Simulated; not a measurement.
# CH2Al+ (triplet): wave-function methods side by side, cc-pVDZ

How much of the correlation energy of CH2Al+ (triplet) does each wave-function method recover here?

Program: an electronic-structure code, Gaussian basis. Level of theory: cc-pVDZ, core rule «outside noble gas», up to 6 orbitals frozen. These are calculated values, not measurements.

The runs, in order: UHF; CCSD(T) on ROHF; CCSD(T) on UHF; BCCD(T) on ROHF; CISD; CCSDT(Q) on ROHF; CCSDT(Q) on UHF; CCSDTQ on ROHF; CCSDTQ on UHF; CASSCF and MRCISD+Q, 8 electrons in 10 orbitals; CASSCF and MRCISD+Q(relaxed), 8 electrons in 10 orbitals; CASSCF and NEVPT2, 8 electrons in 10 orbitals.

8 further runs of the same task are left out: 3 for a known fault of the program, 5 set aside as unsound or not needed.

### Step 1. The system

The geometry is a PBE0/def2-TZVP stationary point (not a proven minimum) of the parent state, kept for this charge and spin.

4 atoms, charge 1, spin multiplicity 3.

Atoms are counted from 1 here; the program's logs count them from 0.

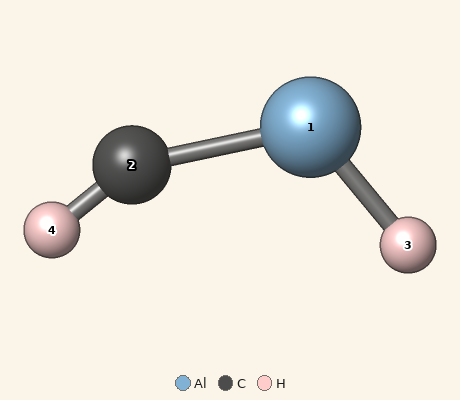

The structure; aluminium light blue, carbon dark grey, hydrogen pink; atoms are numbered from 1 in the order of the file.

In the tables R marks a restricted open-shell determinant and U an unrestricted one; 'valence' is the active space of 8 electrons in 10 orbitals; energies count from the table's Hartree-Fock row.

### Step 2. UHF

in.yaml reads:

```yaml
crystal:
  periodic: [false, false, false]
  atoms:
    - {symbol: Al, position_ang: [0.000000, -0.074388, 0.613390]}
    - {symbol: C, position_ang: [0.000000, 0.010117, -1.308029]}
    - {symbol: H, position_ang: [0.000000, 1.321704, 1.420502]}
    - {symbol: H, position_ang: [0.000000, 0.549036, -2.253748]}
basis:
  gaussian: {orbitals: cc-pVDZ}
total_charge: 1
magnetization: {spin_polarized: true, initial_magnetization: 2}
hamiltonian: {xc: hf}
output: {orbitals: {seedname: orbitals}}
```

Command:

```
$ dft run in.yaml --threads 1 --pin off --events-out ev --progress --plain --max-ram 4096MiB --backend cpu
```

Log:

```text
Functional definition: HF
  name "HF"
  cite "Fock, Z. Phys. 61, 126 (1930) doi:10.1007/BF01340294"
  parent pbe
  exchange = exact_x
  correlation = 0
401 factors; integrals over basis functions are off by at most 1.0e-3 eV
mean field evaluation 1: about -7631.2000 eV, gradient 1.9e1 eV
mean field evaluation 2: about -7631.2017 eV, gradient 1.9e1 eV
mean field evaluation 4: about -7634.0812 eV, gradient 1.7e0 eV
mean field evaluation 8: about -7634.1438 eV, gradient 2.0e-1 eV
mean field evaluation 16: about -7633.4797 eV, gradient 3.3e0 eV
mean field evaluation 32: about -7623.0129 eV, gradient 1.7e1 eV
mean field evaluation 64: about -7632.5305 eV, gradient 5.4e-1 eV
mean field -7634.14864953 eV, -280.5497882583 hartree, gradient 1.1e-5 eV, S^2 2.062169; 0 other end points of the search recorded, 0 dependent functions left out
reference -7634.14864953 eV, -280.5497882583 hartree; 11, 9 occupied and 31, 33 virtual orbitals, 401 factors
Total energy: -7634.14864953 eV, -280.5497882583 hartree
```

It took 0.36 s on 1 thread of AMD EPYC 7R13, shared host.

From the report: ⟨S²⟩ of the determinant 2.062 (pure triplet: 2.00).

### Step 3. CCSD(T) on ROHF

Edit in.yaml of step 2 so:

```diff
@@ -10,4 +10,4 @@
 total_charge: 1
-magnetization: {spin_polarized: true, initial_magnetization: 2}
-hamiltonian: {xc: hf}
-output: {orbitals: {seedname: orbitals}}
+magnetization: {spin_polarized: false, initial_magnetization: 2}
+correlation: {method: ccsd_t, electrons: outside_noble_gas}
+output: {forces: true}
```

Launched as before.

Log, cut to the lines that bear on the results:

```text
Functional definition: HF
  name "HF"
  cite "Fock, Z. Phys. 61, 126 (1930) doi:10.1007/BF01340294"
  parent pbe
[...]
401 factors; integrals over basis functions are off by at most 1.0e-3 eV
[...]
mean field -7633.91185207 eV, -280.5410861124 hartree, gradient 9.4e-6 eV, S^2 2.000000; 6 other end points of the search recorded, 0 dependent functions left out
[...]
determinant -7633.91185207 eV, -280.5410861124 hartree, with singles and doubles -7638.47854915 eV, -280.7089091344 hartree
determinant -7632.40066851 eV, -280.4855511406 hartree, with singles and doubles -7636.42689364 eV, -280.6335121852 hartree
6 core orbitals not correlated: weight in the atoms' cores, before any rotation towards them, 1.000 or more for the frozen orbitals, at most 0.000 for the correlated occupied ones
reference -7633.91185207 eV, -280.5410861124 hartree; 5, 3 occupied and 31, 33 virtual orbitals, 401 factors
second order -3.60406991 eV of doubles, -0.11183446 eV of singles
cycle   1  -4.56753272 eV  change   -8.4e-4 eV  update   3.0e-3
[...]
cycle  11  -4.56985532 eV  change   -3.2e-7 eV  update   7.7e-7
perturbative correction -0.11638192 eV, -0.0042769566 hartree
[...]
Total energy: -7638.59808931 eV, -280.7133021544 hartree
Atom 0 at     0.000000    -0.074388     0.613390 Å, force     0.000000     1.512256    -1.582637 eV/Å
Atom 1 at     0.000000     0.010117    -1.308029 Å, force     0.000000    -0.606910     1.588885 eV/Å
Atom 2 at     0.000000     1.321704     1.420502 Å, force     0.000000    -0.868124     0.571788 eV/Å
Atom 3 at     0.000000     0.549036    -2.253748 Å, force     0.000000    -0.037222    -0.578035 eV/Å
Dipole moment:     0.000000    -0.291028     0.531967 e Å
```

Run time: 2.5 s. Hardware: 1 thread of AMD EPYC 7R13, shared host.

From the report: correlation -4.6862 eV; T1 0.038; largest double amplitude 0.05.

### Step 4. CCSD(T) on UHF

Edit in.yaml of step 3 so:

```diff
@@ -10,3 +10,3 @@
 total_charge: 1
-magnetization: {spin_polarized: false, initial_magnetization: 2}
+magnetization: {spin_polarized: true, initial_magnetization: 2}
 correlation: {method: ccsd_t, electrons: outside_noble_gas}
```

Launched as before.

Log, cut to the lines that bear on the results:

```text
Functional definition: HF
  name "HF"
  cite "Fock, Z. Phys. 61, 126 (1930) doi:10.1007/BF01340294"
  parent pbe
[...]
401 factors; integrals over basis functions are off by at most 1.0e-3 eV
[...]
mean field -7634.14864953 eV, -280.5497882583 hartree, gradient 2.1e-6 eV, S^2 2.062169; 11 other end points of the search recorded, 0 dependent functions left out
determinant -7634.14864953 eV, -280.5497882583 hartree, with singles and doubles -7638.48278273 eV, -280.7090647158 hartree
determinant -7632.53942837 eV, -280.4906504715 hartree, with singles and doubles -7636.43163014 eV, -280.6336862483 hartree
determinant -7630.37432246 eV, -280.4110842969 hartree, with singles and doubles -7634.19179449 eV, -280.5513738064 hartree
6 core orbitals not correlated: weight in the atoms' cores, before any rotation towards them, 1.000 or more for the frozen orbitals, at most 0.000 for the correlated occupied ones
reference -7634.14864953 eV, -280.5497882583 hartree; 5, 3 occupied and 31, 33 virtual orbitals, 401 factors
second order -3.47721830 eV of doubles, -0.00000000 eV of singles
cycle   1  -4.33490048 eV  change   -7.7e-4 eV  update   2.7e-3
[...]
cycle  13  -4.33729711 eV  change    1.9e-7 eV  update   5.3e-7
perturbative correction -0.11138931 eV, -0.0040934815 hartree
[...]
Total energy: -7638.59733595 eV, -280.7132744689 hartree
Atom 0 at     0.000000    -0.074388     0.613390 Å, force     0.000000     1.517368    -1.593310 eV/Å
Atom 1 at     0.000000     0.010117    -1.308029 Å, force    -0.000000    -0.607882     1.596941 eV/Å
Atom 2 at     0.000000     1.321704     1.420502 Å, force     0.000000    -0.870799     0.573853 eV/Å
Atom 3 at     0.000000     0.549036    -2.253748 Å, force    -0.000000    -0.038687    -0.577484 eV/Å
Dipole moment:    -0.000000    -0.291801     0.533279 e Å
```

It took 3 s on 1 thread of AMD EPYC 7R13, shared host.

From the report: ⟨S²⟩ of the determinant 2.062 (pure triplet: 2.00); correlation -4.4487 eV; T1 0.033; largest double amplitude 0.05.

### Step 5. BCCD(T) on ROHF

Edit in.yaml of step 4 so:

```diff
@@ -10,4 +10,3 @@
 total_charge: 1
-magnetization: {spin_polarized: true, initial_magnetization: 2}
-correlation: {method: ccsd_t, electrons: outside_noble_gas}
-output: {forces: true}
+magnetization: {spin_polarized: false, initial_magnetization: 2}
+correlation: {method: bccd_t, electrons: outside_noble_gas}
```

The command is unchanged.

Log, cut to the lines that bear on the results:

```text
Functional definition: HF
  name "HF"
  cite "Fock, Z. Phys. 61, 126 (1930) doi:10.1007/BF01340294"
  parent pbe
[...]
401 factors; integrals over basis functions are off by at most 1.0e-3 eV
[...]
mean field -7633.91185207 eV, -280.5410861124 hartree, gradient 9.4e-6 eV, S^2 2.000000; 6 other end points of the search recorded, 0 dependent functions left out
[...]
determinant -7633.91185207 eV, -280.5410861124 hartree, with singles and doubles -7638.47854915 eV, -280.7089091344 hartree
determinant -7632.40066851 eV, -280.4855511406 hartree, with singles and doubles -7636.42689364 eV, -280.6335121852 hartree
6 core orbitals not correlated: weight in the atoms' cores, before any rotation towards them, 1.000 or more for the frozen orbitals, at most 0.000 for the correlated occupied ones
reference -7633.91185207 eV, -280.5410861124 hartree; 5, 3 occupied and 31, 33 virtual orbitals, 401 factors
second order -3.60406991 eV of doubles, -0.11183446 eV of singles
cycle   1  -4.56551230 eV  change    1.2e-3 eV  update   1.1e-2
[...]
cycle  12  -4.56116517 eV  change   -7.1e-7 eV  update   4.9e-6
perturbative correction -0.12316297 eV, -0.0045261557 hartree
Total energy: -7638.59618022 eV, -280.7132319965 hartree
```

It took 2 s on 1 thread of AMD EPYC 7R13, shared host.

From the report: correlation -4.6843 eV; largest double amplitude 0.05.

### Step 6. CISD

Edit in.yaml of step 5 so:

```diff
@@ -11,2 +11,2 @@
 magnetization: {spin_polarized: false, initial_magnetization: 2}
-correlation: {method: bccd_t, electrons: outside_noble_gas}
+correlation: {active_space: {ras: {orbitals: [3, 2, 31], electrons: 8, max_holes: 2, max_particles: 2}, fixed_orbitals: true}}
```

The command is unchanged.

Log:

```text
Functional definition: HF
  name "HF"
  cite "Fock, Z. Phys. 61, 126 (1930) doi:10.1007/BF01340294"
  parent pbe
  exchange = exact_x
  correlation = 0
401 factors; integrals over basis functions are off by at most 1.0e-3 eV
mean field evaluation 1: about -7631.3475 eV, gradient 2.3e1 eV
mean field evaluation 2: about -7631.3492 eV, gradient 2.3e1 eV
mean field evaluation 4: about -7633.5227 eV, gradient 7.0e0 eV
mean field evaluation 8: about -7633.9099 eV, gradient 2.6e-1 eV
mean field evaluation 16: about -7633.0834 eV, gradient 2.4e0 eV
mean field evaluation 32: about -7632.8326 eV, gradient 2.0e0 eV
mean field -7633.91185207 eV, -280.5410861124 hartree, gradient 9.4e-6 eV, S^2 2.000000; 6 other end points of the search recorded, 0 dependent functions left out
reference -7633.91185207 eV, -280.5410861124 hartree; 11, 9 occupied and 31, 33 virtual orbitals, 401 factors
state -7638.22904920 eV, -280.6997401805 hartree
Total energy: -7638.22904920 eV, -280.6997401805 hartree
```

It took 1.1 s on 1 thread of AMD EPYC 7R13, shared host.

From the report: 41,344 determinants.

### Step 7. CCSDT(Q) on ROHF

Edit in.yaml of step 6 so:

```diff
@@ -11,2 +11,2 @@
 magnetization: {spin_polarized: false, initial_magnetization: 2}
-correlation: {active_space: {ras: {orbitals: [3, 2, 31], electrons: 8, max_holes: 2, max_particles: 2}, fixed_orbitals: true}}
+correlation: {method: ccsdt_q, electrons: outside_noble_gas}
```

The command is unchanged.

Log, cut to the lines that bear on the results:

```text
Functional definition: HF
  name "HF"
  cite "Fock, Z. Phys. 61, 126 (1930) doi:10.1007/BF01340294"
  parent pbe
[...]
773 factors; integrals over basis functions are off by at most 2.3e-7 eV
[...]
mean field -7633.91189611 eV, -280.5410877305 hartree, gradient 9.4e-6 eV, S^2 2.000000; 6 other end points of the search recorded, 0 dependent functions left out
[...]
determinant -7633.91189611 eV, -280.5410877305 hartree, with singles and doubles -7638.47859082 eV, -280.7089106660 hartree
determinant -7632.40072244 eV, -280.4855531225 hartree, with singles and doubles -7636.42694634 eV, -280.6335141218 hartree
6 core orbitals not correlated: weight in the atoms' cores, before any rotation towards them, 1.000 or more for the frozen orbitals, at most 0.000 for the correlated occupied ones
reference -7633.91189611 eV, -280.5410877305 hartree; 5, 3 occupied and 31, 33 virtual orbitals, 773 factors
second order -3.60409670 eV of doubles, -0.11183380 eV of singles
cycle   1  -4.30127242 eV  change   -5.8e-1 eV  update   7.3e-2
[...]
cycle  23  -4.71696469 eV  change    7.8e-8 eV  update   9.2e-7
perturbative correction -0.00722127 eV, -0.0002653766 hartree
Total energy: -7638.63608206 eV, -280.7146983622 hartree
```

Wall time 11 s (1 thread of AMD EPYC 7R13, shared host); peak memory 0.27 GiB.

From the report: correlation -4.7242 eV; T1 0.040; largest double amplitude 0.06.

### Step 8. CCSDT(Q) on UHF

Edit in.yaml of step 7 so:

```diff
@@ -10,3 +10,3 @@
 total_charge: 1
-magnetization: {spin_polarized: false, initial_magnetization: 2}
+magnetization: {spin_polarized: true, initial_magnetization: 2}
 correlation: {method: ccsdt_q, electrons: outside_noble_gas}
```

Same command.

Log, cut to the lines that bear on the results:

```text
Functional definition: HF
  name "HF"
  cite "Fock, Z. Phys. 61, 126 (1930) doi:10.1007/BF01340294"
  parent pbe
[...]
773 factors; integrals over basis functions are off by at most 2.3e-7 eV
[...]
mean field -7634.14869259 eV, -280.5497898408 hartree, gradient 2.1e-6 eV, S^2 2.062170; 11 other end points of the search recorded, 0 dependent functions left out
determinant -7634.14869259 eV, -280.5497898408 hartree, with singles and doubles -7638.48282467 eV, -280.7090662569 hartree
determinant -7632.53948248 eV, -280.4906524600 hartree, with singles and doubles -7636.43168308 eV, -280.6336881939 hartree
determinant -7630.37439076 eV, -280.4110868070 hartree, with singles and doubles -7634.19185488 eV, -280.5513760259 hartree
6 core orbitals not correlated: weight in the atoms' cores, before any rotation towards them, 1.000 or more for the frozen orbitals, at most 0.000 for the correlated occupied ones
reference -7634.14869259 eV, -280.5497898408 hartree; 5, 3 occupied and 31, 33 virtual orbitals, 773 factors
second order -3.47724365 eV of doubles, -0.00000000 eV of singles
cycle   1  -4.04245253 eV  change   -5.7e-1 eV  update   7.3e-2
[...]
cycle  25  -4.48121763 eV  change   -3.8e-7 eV  update   4.7e-7
perturbative correction -0.00822043 eV, -0.0003020952 hartree
Total energy: -7638.63813065 eV, -280.7147736464 hartree
```

Run time: 12 s. Hardware: 1 thread of AMD EPYC 7R13, shared host.

From the report: ⟨S²⟩ of the determinant 2.062 (pure triplet: 2.00); correlation -4.4894 eV; T1 0.036; largest double amplitude 0.06.

### Step 9. CCSDTQ on ROHF

Edit in.yaml of step 8 so:

```diff
@@ -10,3 +10,3 @@
 total_charge: 1
-magnetization: {spin_polarized: true, initial_magnetization: 2}
-correlation: {method: ccsdt_q, electrons: outside_noble_gas}
+magnetization: {spin_polarized: false, initial_magnetization: 2}
+correlation: {method: ccsdtq, electrons: outside_noble_gas}
```

Command:

```
$ dft run in.yaml --threads 2 --pin off --events-out ev --progress --plain --max-ram 24576MiB --backend cuda --devices 0, --max-vram 18GiB
```

Log, cut to the lines that bear on the results:

```text
Functional definition: HF
  name "HF"
  cite "Fock, Z. Phys. 61, 126 (1930) doi:10.1007/BF01340294"
  parent pbe
[...]
773 factors; integrals over basis functions are off by at most 2.3e-7 eV
[...]
mean field -7633.91189611 eV, -280.5410877305 hartree, gradient 9.4e-6 eV, S^2 2.000000; 6 other end points of the search recorded, 0 dependent functions left out
[...]
determinant -7633.91189611 eV, -280.5410877305 hartree, with singles and doubles -7638.47858932 eV, -280.7089106107 hartree
determinant -7632.40072244 eV, -280.4855531225 hartree, with singles and doubles -7636.42694489 eV, -280.6335140687 hartree
6 core orbitals not correlated: weight in the atoms' cores, before any rotation towards them, 1.000 or more for the frozen orbitals, at most 0.000 for the correlated occupied ones
reference -7633.91189611 eV, -280.5410877305 hartree; 5, 3 occupied and 31, 33 virtual orbitals, 773 factors
second order -3.60409670 eV of doubles, -0.11183380 eV of singles
cycle   1  -4.30127410 eV  change   -5.8e-1 eV  update   7.3e-2
[...]
cycle  25  -4.72490339 eV  change   -4.1e-8 eV  update   9.0e-7
Total energy: -7638.63679949 eV, -280.7147247273 hartree
```

Wall time 67 s (1 × H100 (card shared with other runs) with 2 threads of AMD EPYC 7R13, shared host); peak host memory 0.86 GiB.

From the report: correlation -4.7249 eV; T1 0.040; largest double amplitude 0.06.

### Step 10. CCSDTQ on UHF

Edit in.yaml of step 9 so:

```diff
@@ -10,3 +10,3 @@
 total_charge: 1
-magnetization: {spin_polarized: false, initial_magnetization: 2}
+magnetization: {spin_polarized: true, initial_magnetization: 2}
 correlation: {method: ccsdtq, electrons: outside_noble_gas}
```

Launched as before.

Log, cut to the lines that bear on the results:

```text
Functional definition: HF
  name "HF"
  cite "Fock, Z. Phys. 61, 126 (1930) doi:10.1007/BF01340294"
  parent pbe
[...]
773 factors; integrals over basis functions are off by at most 2.3e-7 eV
[...]
mean field -7634.14869259 eV, -280.5497898408 hartree, gradient 2.1e-6 eV, S^2 2.062170; 11 other end points of the search recorded, 0 dependent functions left out
determinant -7634.14869259 eV, -280.5497898408 hartree, with singles and doubles -7638.48282310 eV, -280.7090661994 hartree
determinant -7632.53948248 eV, -280.4906524600 hartree, with singles and doubles -7636.43168159 eV, -280.6336881392 hartree
determinant -7630.37439076 eV, -280.4110868070 hartree, with singles and doubles -7634.19185291 eV, -280.5513759532 hartree
6 core orbitals not correlated: weight in the atoms' cores, before any rotation towards them, 1.000 or more for the frozen orbitals, at most 0.000 for the correlated occupied ones
reference -7634.14869259 eV, -280.5497898408 hartree; 5, 3 occupied and 31, 33 virtual orbitals, 773 factors
second order -3.47724365 eV of doubles, -0.00000000 eV of singles
cycle   1  -4.04245415 eV  change   -5.7e-1 eV  update   7.3e-2
[...]
cycle  27  -4.48901173 eV  change   -3.7e-7 eV  update   6.5e-7
Total energy: -7638.63770432 eV, -280.7147579792 hartree
```

Wall time 93 s (1 × H100 (card shared with other runs) with 2 threads of AMD EPYC 7R13, shared host); peak host memory 0.87 GiB.

From the report: ⟨S²⟩ of the determinant 2.062 (pure triplet: 2.00); correlation -4.4890 eV; T1 0.036; largest double amplitude 0.06.

### Step 11. CASSCF and MRCISD+Q, 8 electrons in 10 orbitals

Edit in.yaml of step 10 so:

```diff
@@ -10,3 +10,3 @@
 total_charge: 1
-magnetization: {spin_polarized: true, initial_magnetization: 2}
-correlation: {method: ccsdtq, electrons: outside_noble_gas}
+magnetization: {spin_polarized: false, initial_magnetization: 2}
+correlation: {method: fic_mrcisd_q, electrons: outside_noble_gas, active_space: {window: {electrons: 8, orbitals: 10}, shells: [{species: Al, l: s, shell: 3}, {species: Al, l: p, shell: 3}, {species: C, l: s, shell: 2}, {species: C, l: p, shell: 2}, {species: H, l: s, shell: 1}]}}
```

Launched as before.

Log, cut to the lines that bear on the results:

```text
Functional definition: HF
  name "HF"
  cite "Fock, Z. Phys. 61, 126 (1930) doi:10.1007/BF01340294"
  parent pbe
[...]
773 factors; integrals over basis functions are off by at most 2.3e-7 eV
[...]
mean field -7633.91189611 eV, -280.5410877305 hartree, gradient 9.4e-6 eV, S^2 2.000000; 6 other end points of the search recorded, 0 dependent functions left out
reference -7633.91189611 eV, -280.5410877305 hartree; 11, 9 occupied and 31, 33 virtual orbitals, 773 factors
state -7636.39415861 eV, -280.6323091951 hartree
contracted CI cycle   1: correlation 0.00000000 eV, 0.0000000000 hartree, residual 1.20e1 eV
contracted CI cycle   2: correlation -2.06254703 eV, -0.0757972054 hartree, residual 2.26e0 eV
contracted CI cycle   3: correlation -2.13847963 eV, -0.0785876770 hartree, residual 5.11e-1 eV
contracted CI cycle   4: correlation -2.14252067 eV, -0.0787361822 hartree, residual 1.29e-1 eV
contracted CI cycle   5: correlation -2.14276476 eV, -0.0787451524 hartree, residual 3.08e-2 eV
contracted CI cycle   6: correlation -2.14277880 eV, -0.0787456685 hartree, residual 7.69e-3 eV
contracted CI cycle   7: correlation -2.14277967 eV, -0.0787457005 hartree, residual 1.98e-3 eV
contracted CI cycle   8: correlation -2.14277973 eV, -0.0787457027 hartree, residual 4.97e-4 eV
state -7636.39415861 eV, -280.6323091951 hartree; corrected -7638.61961377 eV, -280.7140931636 hartree
Total energy: -7638.61961377 eV, -280.7140931636 hartree
Checks for a lower state left out: starts, orbital_swaps
```

It took 14 s on 1 × H100 (card shared with other runs) with 2 threads of AMD EPYC 7R13, shared host; peak host memory 0.86 GiB.

From the report: 21,952 determinants; active occupations 1.97, 1.97, 1.94, 0.99, 0.99, 0.07, 0.03, 0.02, 0.02, 0.01.

(Continued in part 2 of 2.)
